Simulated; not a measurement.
## BaC2: band edges, effective masses and transport

Wanted: the gap, valleys, effective masses and constant-relaxation-time transport of BaC2.

Calculated with an electronic-structure code; DFT PBEsol, scalar-relativistic, plane waves, PAW; PAW set soft_1.

### Step 1. Set-up

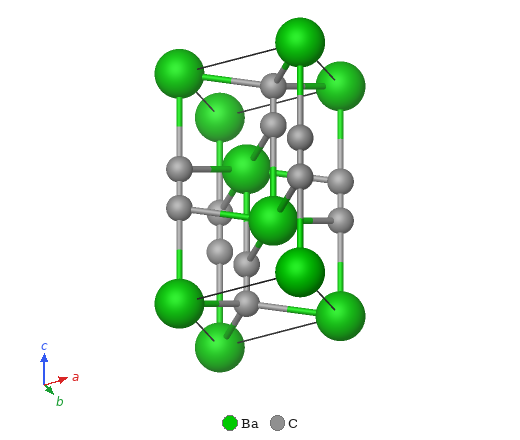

The starting structure, seen from a free direction (barium green, carbon grey). This picture shows the conventional cell, with its axes. Some periodic images of atoms are drawn too.

### Step 2. A first look on a coarse mesh

A cheap first run: it tells metal from semiconductor and sets the mesh and the occupations of what follows.

Input file input.yaml:

```yaml
crystal:
  lattice:
    - [2.618817, 1.511975, 2.485953]
    - [-2.618817, 1.511975, 2.485953]
    - [0.0, -3.02395, 2.485953]
  atoms:
    - { symbol: Ba, position: [1.0, 0.0, 0.0] }
    - { symbol: C, position: [0.584937, 0.584937, 0.584937] }
    - { symbol: C, position: [0.415063, 0.415063, 0.415063] }
kpoints:
  mp_grid: { grid: [6, 6, 6] }
hamiltonian:
  xc: pbesol
  pseudopotentials: { kind: paw, paw: { folder: soft_1 }, xc_functional: pbe }
scf:
  occupations: { method: gaussian, width: 0.1 }
output:
  forces: true
  stress: true
  eigenvalues: true
```

The run is started by

```console
$ dft run input.yaml --threads 4 --pin off --max-ram 10240MiB --backend cpu --events-out ev --progress --plain --runs-dir out
```

Numbers of over 12 decimals in the logs are rounded to 6 here.

Output:

```text
Engine: dft, aarch64-unknown-linux-gnu
Pseudopotentials: kind: paw
Pseudopotential: Ba, paw, valence charge 10, recommended cutoff 420 eV (normal), soft_1/Ba.paw
Pseudopotential: C, paw, valence charge 4, recommended cutoff 420 eV (normal), soft_1/C.paw
Functional definition: PBEsol
  exchange = pbesol_x
  correlation = pbesol_c
Crystal: 3 atoms, lattice volume = 59.060 Å³
Basis set: ecut = 420 eV, 1161 PW (Γ), exchange–correlation on 54×54×54 points (8 copies of the dense FFT grid, shifted against one another)
Bands: 13, of which v1, the nominal top of the filled ones, is band 9 counted from 1 (8 counted from 0)
Symmetry: 12 space group operations
Space group: R-3m (ITA 166), of the structure as read, at distance tolerance 3.9e-5 Å
k-points: 32 of 216
Non-local potential: Ba, projectors of the file, l = 0: 3, l = 1: 2, l = 2: 2, l = 3: 2
Non-local potential: C, projectors of the file, l = 0: 2, l = 1: 2, l = 2: 1
PAW form: soft (Blöchl's): semilocal exchange-correlation on the pseudo side does not see the compensation charge
PAW frozen core: Ba, regenerated for the run's functional, and the local potential with it (the file was generated under x = pbe(κ = 0.804, μ = 0.219515), c = pbe(β = 0.066725))
PAW frozen core: C, regenerated for the run's functional, and the local potential with it (the file was generated under x = pbe(κ = 0.804, μ = 0.219515), c = pbe(β = 0.066725))
PAW one-centre angular grid: Ba, 194 points (default); XC on 64 Gauss nodes
PAW one-centre angular grid: C, 110 points (default); XC on 64 Gauss nodes
Initial density: superposition of atomic densities (chi_scale 0.1, normalization cell, long waves kept (reshape's long-wave potential 0.00 eV rms))
Initial wavefunctions: pseudopotential atomic-orbital guess
Functional: x = pbesol(κ = 0.804, μ = 0.123457), c = pbesol(β = 0.046)
SCF iter   1: F=—  HF=-6356.096710 eV  |F-HF|=—  |Δ(HF+E_count)|=         —  Δρ=6.40e-2  dr2=1.83e0  ethr=3.10e-3  ⟨swp⟩=7.6  Hψ=3174  notcnv=0
preconditioner: auto → none  [insulator: Δε(μ)=2.111 eV  Ē_g=11.881 eV  σ=0.100 eV  W_gap=1.00  n_scr=12 (ndim 8)  ℏωp=19.3 eV  f_vac=0.000  D(μ)=0.00/eV (n_scr^D=0)  ε∞_Penn≈3.6]
SCF iter   2: F=—  HF=-6355.575540 eV  |F-HF|=—  |Δ(HF+E_count)|=   5.21e-1  Δρ=2.39e-2  dr2=1.60e-1  ethr=3.10e-3  ⟨swp⟩=2.4  Hψ=1073  notcnv=0
SCF iter   3: F=—  HF=-6355.547550 eV  |F-HF|=—  |Δ(HF+E_count)|=   2.80e-2  Δρ=5.69e-3  dr2=9.69e-3  ethr=8.91e-4  ⟨swp⟩=2.9  Hψ=803  notcnv=0
SCF iter   4: F=—  HF=-6355.548772 eV  |F-HF|=—  |Δ(HF+E_count)|=   1.22e-3  Δρ=6.82e-4  dr2=1.64e-4  ethr=5.39e-5  ⟨swp⟩=2.0  Hψ=670  notcnv=0
SCF iter   5: F=—  HF=-6355.548956 eV  |F-HF|=—  |Δ(HF+E_count)|=   1.84e-4  Δρ=1.37e-4  dr2=1.00e-5  ethr=9.09e-7  ⟨swp⟩=2.8  Hψ=699  notcnv=0
SCF iter   6: F=—  HF=-6355.548964 eV  |F-HF|=—  |Δ(HF+E_count)|=   7.74e-6  Δρ=1.23e-5  dr2=5.74e-8  ethr=5.56e-10  ⟨swp⟩=6.1  Hψ=2727  notcnv=0
SCF iter   7: F=-6355.548964 eV  HF=-6355.548964 eV  |F-HF|=9.45e-10  |Δ(HF+E_count)|=   2.63e-8  Δρ=1.54e-6  dr2=1.03e-9  ethr=3.19e-10  ⟨swp⟩=3.0  Hψ=1620  notcnv=0
SCF 1 converged in 7 iterations: F = -6355.548964 eV  dr2 = 1.03e-9
  greatest PAW one-centre occupation: 0.955 electrons in one spin orbital (limit 2), on the Ba atom at site 0 (counted from 0), in its partial waves of l = 0
SCF converged after 7 iterations
Free energy (F): -6355.548964 eV
Harris-Foulkes:  -6355.548964 eV  (|F-HF|=9.45e-10)
Internal energy: -6355.548964 eV  (E = F + TS)
E sigma→0 (E₀):  -6355.548964 eV
Fermi energy:    7.501348 eV
--- Per-component energies (eV) ---
  E_band       = -42.076443
  E_kinetic    = 324.138775
  E_local      = -478.714301  (includes V_loc(G=0)·N_el)
  E_nonlocal   = 143.823203
  E_hartree    = 133.170719
  E_xc         = -287.243139
  E_vxc        = -240.063228  (∫ρ·V_xc dr)
  E_paw        = -5301.701387  (= ΣΔE_a)
  E_vpaw       = -57.602455  (= ΣTr[D̂ρ^β])
  E_aug_tail   = 0.000028  (compensation charges beyond the density's cutoff)
  E_ewald      = -889.216501
  E_core_change = 0.193639  (= ΣΔE_core)
  E_smearing   = -0.000000  (= −TS)
  E_closure    = 0.000000  (closes the sum)
  Σ components = -6355.548964   (vs F -6355.548964, Δ=0.00e0)
--- Forces (eV/Å), atoms counted from 1 ---
  atom   1  Ba     0.00000000    -0.00000000     0.00000000
  atom   2  C     -0.00000000     0.00000000     0.04636085
  atom   3  C     -0.00000000    -0.00000000    -0.04636085
  max |Σ_I F_I| component: 7.40e-17 eV/Å
--- Stress (GPa, compression-positive) ---
       -3.278930       0.000000       0.000000
        0.000000      -3.278930      -0.000000
        0.000000      -0.000000      -3.053939
  P = ⅓ Tr σ = -3.2039 GPa (-32.039 kbar)
--- Band table (eV; the first three rows and the last of 32) ---
  k-point 0: bands = [... 5 lower, 4.2967, 4.7338, 5.9609, 5.9609, 8.1840, 8.1840, 12.0842, 12.0842]
  k-point 1: bands = [... 5 lower, 3.7391, 4.9392, 5.8345, 5.9326, 8.4161, 9.0557, 11.8620, 12.3533]
  k-point 2: bands = [... 5 lower, 3.0142, 4.9686, 5.5872, 6.0364, 9.0607, 10.8889, 11.2422, 12.6801]
  k-point 31: bands = [... 5 lower, 2.0407, 3.8453, 3.8453, 6.8238, 13.1692, 13.1692, 13.8140, 13.8140]
```

The job ended after 1.6 s (4 threads of Arm Neoverse V1, shared host; peak memory 0.32 GiB).

Numbers from this step:

| Property | Result |
| --- | --- |
| free energy | -6355.5490 eV |
| pressure | -3.204 GPa |
| energy per atom | -2118.5163 eV |
| volume per atom | 19.69 Å³/atom |
| VBM k | -0.5, -0.5, -0.5 |
| CBM k | 0, 0, 0 |
| gap on the ground-state mesh | 1.360 eV |
| direct gap on the ground-state mesh | 2.223 eV |

The cell starts stretched (-3.2 GPa), and the mesh shows a gap of 1.36 eV.

### Step 3. Relaxing the structure

Band edges move by tens of meV for each per cent of volume, so cell and ions are relaxed before anything is read from the bands.

input.yaml, the sections that differ from step 2:

```yaml
kpoints:
  mp_grid: { grid: [9, 9, 9] }
scf:
  occupations: { method: gaussian, width: 0.02 }
relax:
  adjacent_minimum: "off"
  f_tol: 0.005
  max_steps: 80
  cell: { stress_tol: 0.05 }
# crystal, hamiltonian, output: as in step 2
```

Output:

```text
[...]
Crystal: 3 atoms, lattice volume = 59.060 Å³
Basis set: ecut = 420 eV, 1161 PW (Γ), exchange–correlation on 54×54×54 points (8 copies of the dense FFT grid, shifted against one another)
Bands: 13, of which v1, the nominal top of the filled ones, is band 9 counted from 1 (8 counted from 0)
Symmetry: 12 space group operations
[...]
k-points: 85 of 729
[...]
SCF iter   1: F=—  HF=-6356.096724 eV  |F-HF|=—  |Δ(HF+E_count)|=         —  Δρ=6.40e-2  dr2=1.83e0  ethr=3.10e-3  ⟨swp⟩=8.8  Hψ=9161  notcnv=0
[...]
SCF iter   7: F=-6355.549005 eV  HF=-6355.549005 eV  |F-HF|=9.34e-10  |Δ(HF+E_count)|=   2.29e-8  Δρ=1.48e-6  dr2=9.32e-10  ethr=3.72e-10  ⟨swp⟩=3.0  Hψ=4388  notcnv=0
SCF 1 converged in 7 iterations: F = -6355.549005 eV  dr2 = 9.32e-10
[...]
relax step   1: F+E_penalty+E_count = -6355.54900500 eV  Δ(F+E_penalty+E_count) = +0.000e0 eV  max|allowed force component| = 4.716e-2 eV/Å  Δτ_max = 0.0000 Å  P = -3.205 GPa  Ω = 59.060 Å³  (7 SCF iters, dr2 threshold 1.00e-7 eV, accepted)
Crystal: 3 atoms, lattice volume = 50.900 Å³
Basis set: ecut = 420 eV, 1003 PW (Γ), exchange–correlation on 54×54×54 points (8 copies of the dense FFT grid, shifted against one another)
[...]
iter 1 solved again at ethr=2.05e-4 eV; its pass at ethr=3.10e-3 eV (dr2=3.69e-2 eV) is discarded
[...]
SCF iter   6: F=-6355.532227 eV  HF=-6355.532227 eV  |F-HF|=3.42e-10  |Δ(HF+E_count)|=   2.75e-8  Δρ=1.31e-6  dr2=5.89e-10  ethr=5.14e-10  ⟨swp⟩=3.4  Hψ=4803  notcnv=0
SCF 2 converged in 6 iterations: F = -6355.532227 eV  dr2 = 5.89e-10
relax step   2: F+E_penalty+E_count = -6355.53222728 eV  Δ(F+E_penalty+E_count) = +1.678e-2 eV  max|allowed force component| = 2.697e-1 eV/Å  Δτ_max = 0.0300 Å  P = +4.962 GPa  Ω = 50.900 Å³  energy of the carried Pulay correction = +6.471e-3 eV  (6 SCF iters, dr2 threshold 3.00e-7 eV, rejected (line search))
Crystal: 3 atoms, lattice volume = 55.501 Å³
Basis set: ecut = 420 eV, 1083 PW (Γ), exchange–correlation on 54×54×54 points (8 copies of the dense FFT grid, shifted against one another)
[...]
SCF iter   7: F=-6355.595104 eV  HF=-6355.595104 eV  |F-HF|=9.09e-12  |Δ(HF+E_count)|=  3.03e-10  Δρ=1.91e-7  dr2=1.26e-11  ethr=1.00e-12  ⟨swp⟩=7.3  Hψ=5703  notcnv=0
SCF 3 converged in 7 iterations: F = -6355.595104 eV  dr2 = 1.26e-11
relax step   3: F+E_penalty+E_count = -6355.59510411 eV  Δ(F+E_penalty+E_count) = -4.610e-2 eV  max|allowed force component| = 7.627e-2 eV/Å  Δτ_max = 0.0083 Å  P = -0.538 GPa  Ω = 55.501 Å³  energy of the carried Pulay correction = +2.709e-3 eV  (7 SCF iters, accepted)
[...]
relax step   4: F+E_penalty+E_count = -6355.59655052 eV  Δ(F+E_penalty+E_count) = -1.446e-3 eV  max|allowed force component| = 2.300e-2 eV/Å  Δτ_max = 0.0002 Å  P = +0.056 GPa  Ω = 54.904 Å³  energy of the carried Pulay correction = +3.180e-3 eV  (6 SCF iters, dr2 threshold 3.00e-7 eV, accepted)
[...]
relax step   5: F+E_penalty+E_count = -6355.59653336 eV  Δ(F+E_penalty+E_count) = +1.715e-5 eV  max|allowed force component| = 1.149e-3 eV/Å  Δτ_max = 0.0006 Å  P = +0.010 GPa  Ω = 54.967 Å³  energy of the carried Pulay correction = +3.130e-3 eV  (6 SCF iters, dr2 threshold 3.31e-8 eV, accepted)
[...]
relax step   6: F+E_penalty+E_count = -6355.59414327 eV  Δ(F+E_penalty+E_count) = +2.390e-3 eV  max|allowed force component| = 2.796e-4 eV/Å  Δτ_max = 0.0000 Å  P = -0.040 GPa  Ω = 54.967 Å³  stress off target by 5.64e-2 GPa  SCF on the basis re-selected at this cell (its energy is not comparable with the rows above)  (6 SCF iters)
[...]
relax step   7: F+E_penalty+E_count = -6355.59414920 eV  Δ(F+E_penalty+E_count) = -5.928e-6 eV  max|allowed force component| = 7.239e-2 eV/Å  Δτ_max = 0.0002 Å  P = -0.094 GPa  Ω = 54.930 Å³  energy of the carried Pulay correction = +3.398e-5 eV  (6 SCF iters, dr2 threshold 7.97e-9 eV, rejected (line search))
[...]
relax step   8: F+E_penalty+E_count = -6355.59417812 eV  Δ(F+E_penalty+E_count) = -3.486e-5 eV  max|allowed force component| = 3.785e-4 eV/Å  Δτ_max = 0.0000 Å  P = -0.014 GPa  Ω = 54.937 Å³  energy of the carried Pulay correction = +2.669e-5 eV  (6 SCF iters, accepted)
[...]
SCF iter   1: F=—  HF=-6355.594144 eV  |F-HF|=—  |Δ(HF+E_count)|=         —  Δρ=1.75e-6  dr2=1.07e-9  ethr=4.16e-7  ⟨swp⟩=3.0  Hψ=12207  notcnv=0
eigensolver tolerance schedule: the retry pair's looser diagonalisation over-reported the residual by 70286.48 of it (diagonalisation noise at an unbounded share of the residual, at the tolerance the schedule requests for it); recorded, not acted on — ethr = c·dr2/N_el stays at c = 1.0e-1
[...]
SCF iter   2: F=—  HF=-6355.594147 eV  |F-HF|=—  |Δ(HF+E_count)|=   3.73e-6  Δρ=1.31e-6  dr2=9.87e-10  ethr=5.92e-12  ⟨swp⟩=3.9  Hψ=2792  notcnv=0
[...]
SCF iter  10: F=-6355.594147 eV  HF=-6355.594147 eV  |F-HF|=0.00e0  |Δ(HF+E_count)|=  1.82e-12  Δρ=3.66e-10  dr2=1.06e-16  ethr=1.00e-12  ⟨swp⟩=3.7  Hψ=3728  notcnv=0
SCF 9 converged in 10 iterations: F = -6355.594147 eV  dr2 = 1.06e-16
relax step   9: F+E_penalty+E_count = -6355.59414724 eV  Δ(F+E_penalty+E_count) = +3.089e-5 eV  max|allowed force component| = 3.780e-4 eV/Å  Δτ_max = 0.0000 Å  P = -0.015 GPa  Ω = 54.937 Å³  stress off target by 2.34e-2 GPa  SCF on the basis re-selected at this cell (its energy is not comparable with the rows above)  (10 SCF iters)
[...]
SCF converged after 10 iterations
Free energy (F): -6355.594147 eV
[...]
Internal energy: -6355.594147 eV  (E = F + TS)
E sigma→0 (E₀):  -6355.594147 eV
Fermi energy:    8.197448 eV
[...]
--- Forces (eV/Å), atoms counted from 1 ---
  atom   1  Ba     0.00000000    -0.00000000     0.00000000
  atom   2  C      0.00000000    -0.00000000    -0.00037797
  atom   3  C     -0.00000000     0.00000000     0.00037797
  max |Σ_I F_I| component: 1.11e-16 eV/Å
--- Stress (GPa, compression-positive) ---
       -0.023391      -0.000000      -0.000000
       -0.000000      -0.023391       0.000000
       -0.000000       0.000000       0.002768
  P = ⅓ Tr σ = -0.0147 GPa (-0.147 kbar)
--- Band table (eV; the first three rows and the last of 85) ---
  k-point 0: bands = [... 5 lower, 5.1171, 5.4545, 6.7665, 6.7665, 8.8062, 8.8062, 12.8852, 12.8852]
  k-point 1: bands = [... 5 lower, 4.7517, 5.6178, 6.6870, 6.7371, 8.9203, 9.2727, 12.7872, 13.0352]
  k-point 2: bands = [... 5 lower, 4.1623, 5.7167, 6.4914, 6.7609, 9.2498, 10.3868, 12.5083, 13.3855]
  k-point 84: bands = [... 5 lower, 2.6461, 4.4365, 4.5197, 7.5883, 13.5570, 14.0652, 14.7258, 15.1143]
--- Relaxed structure (7 steps of the walk, 5 accepted, 2 SCFs on fresh bases) ---
  F+E_penalty+E_count = -6355.59414724 eV   max|allowed force component| = 3.780e-4 eV/Å   (the final SCF, on the basis selected at the relaxed cell)
  cell:  # Å, volume = 54.9368 Å³
    - [2.542513, 1.467921, 2.453277]
    - [-2.542513, 1.467921, 2.453277]
    - [0, -2.935841, 2.453277]
  atoms:
    - { symbol: Ba, position: [1.0, 0.0, 5.551115123125783e-17] }
    - { symbol: C, position: [0.585933, 0.585933, 0.585933] }
    - { symbol: C, position: [0.414067, 0.414067, 0.414067] }
```

Elapsed: 14 s, on 4 threads; peak memory 0.39 GiB; 51 s of CPU time.

Step by step:

```tsv
step	energy less that of the first step (eV)	largest force component (eV/Å)	pressure (GPa)	volume (Å³)
1	0.0000	0.0472	-3.20	59.06
2	0.0168	0.2697	4.96	50.90
3	-0.0461	0.0763	-0.54	55.50
4	-0.0475	0.0230	0.06	54.90
5	-0.0475	0.0011	0.01	54.97
6*	-0.0451	0.0003	-0.04	54.97
7	-0.0451	0.0724	-0.09	54.93
8	-0.0452	0.0004	-0.01	54.94
9*	-0.0451	0.0004	-0.01	54.94
```

Relaxation steps marked * repeat the geometry before them on a plane-wave basis chosen anew for their cell, so energy and pressure can jump there. Relaxation steps 2, 7 were tried and not accepted.

The run keeps the 12 symmetry operations that it works with, so distortions that break them were not tested.

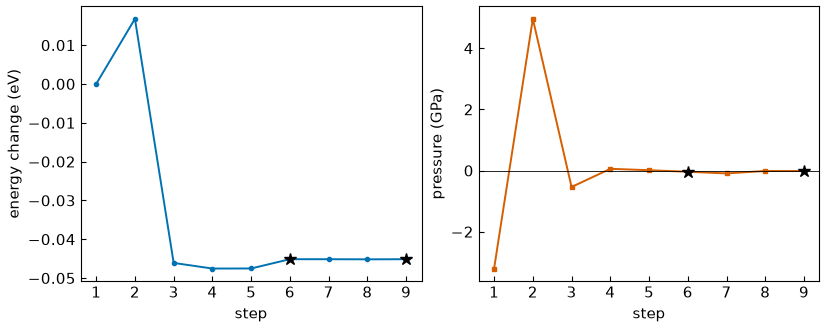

Energy and pressure along the relaxation. Stars mark steps on a basis chosen anew.

```tsv
conventional cell, symmetrised	before	after	change
a (Å)	5.238	5.085	-2.9 %
b (Å)	5.238	5.085	-2.9 %
c (Å)	7.458	7.360	-1.3 %
volume (Å³/atom)	19.69	18.31	-7.0 %
```

Final coordinates:

```
Ba C
1.0
     2.54251    1.46792    2.45328
    -2.54251    1.46792    2.45328
     0.00000   -2.93584    2.45328
Ba C
1 2
Direct
  0.00000 0.00000 0.00000
  0.58593 0.58593 0.58593
  0.41407 0.41407 0.41407
```

Numbers from this step:

- free energy: -6355.5941 eV
- pressure: -0.01467 GPa
- energy per atom: -2118.5314 eV
- volume per atom: 18.31 Å³/atom
- VBM k: 0.4444, 0.4444, -0.4444
- gap on the ground-state mesh: 1.218 eV
- direct gap on the ground-state mesh: 2.040 eV

The relaxation ends with a largest force component of 3.8e-4 eV/Å and a pressure of -0.01 GPa.

### Step 4. Tight relaxation

The runs that follow take small differences, which need a base closer to rest than an ordinary relaxation gives.

input.yaml, the sections that differ from step 3:

```yaml
crystal:
  lattice:
    - [2.5425132382, 1.4679207025, 2.4532766972]
    - [-2.5425132382, 1.4679207025, 2.4532766972]
    - [0.0, -2.935841405, 2.4532766972]
  atoms:
    - { symbol: Ba, position: [1.0, 0.0, 0.0] }
    - { symbol: C, position: [0.5859334512, 0.5859334512, 0.5859334512] }
    - { symbol: C, position: [0.4140665488, 0.4140665488, 0.4140665488] }
scf:
  occupations: { method: fixed }
relax:
  adjacent_minimum: "off"
  f_tol: 0.001
  max_steps: 60
  cell: { stress_tol: 0.01 }
# kpoints, hamiltonian, output: as in step 3
```

Output:

```text
[...]
Crystal: 3 atoms, lattice volume = 54.937 Å³
Basis set: ecut = 420 eV, 1083 PW (Γ), exchange–correlation on 54×54×54 points (8 copies of the dense FFT grid, shifted against one another)
Bands: 13, of which v1, the nominal top of the filled ones, is band 9 counted from 1 (8 counted from 0)
Symmetry: 12 space group operations
[...]
k-points: 85 of 729
[...]
--- Relaxed structure (3 steps of the walk, 3 accepted, 1 SCFs on fresh bases) ---
[...]
cell:  # Å, volume = 54.9197 Å³
    - [2.541895, 1.467564, 2.453706]
    - [-2.541895, 1.467564, 2.453706]
    - [0, -2.935128, 2.453706]
  atoms:
    - { symbol: Ba, position: [1.000000, 0.0, -5.551115123125783e-17] }
    - { symbol: C, position: [0.585918, 0.585918, 0.585918] }
    - { symbol: C, position: [0.414082, 0.414082, 0.414082] }
[key lines of the parts left out:]
SCF converged after 7 iterations
Free energy (F): -6355.594150 eV
Fermi energy:    7.591644 eV
P = ⅓ Tr σ = -0.0013 GPa (-0.013 kbar)
```

Elapsed: 5.7 s, on 4 threads; peak memory 0.38 GiB; 20 s of CPU time.

Little changed from the start: no atom moved by 0.005 Å and no cell edge by 0.1 %.

Numbers from this step:

* free energy: -6355.5942 eV
* pressure: -0.001258 GPa
* direct gap on the ground-state mesh: 2.039 eV

(Part 1 of 2 ends here.)

[Launcher and loader lines and one remark on files are left out of these logs.]

[Logs are printed without paths, hosts, clocks, repeated set-up lines and the standing remarks that a program may print on its own settings, such as how far it seeks lower states.]

[Hosts, paths, dates, database ids (printed as entryN), source tags and the programs' standing remarks are cut or masked in the printed files.]
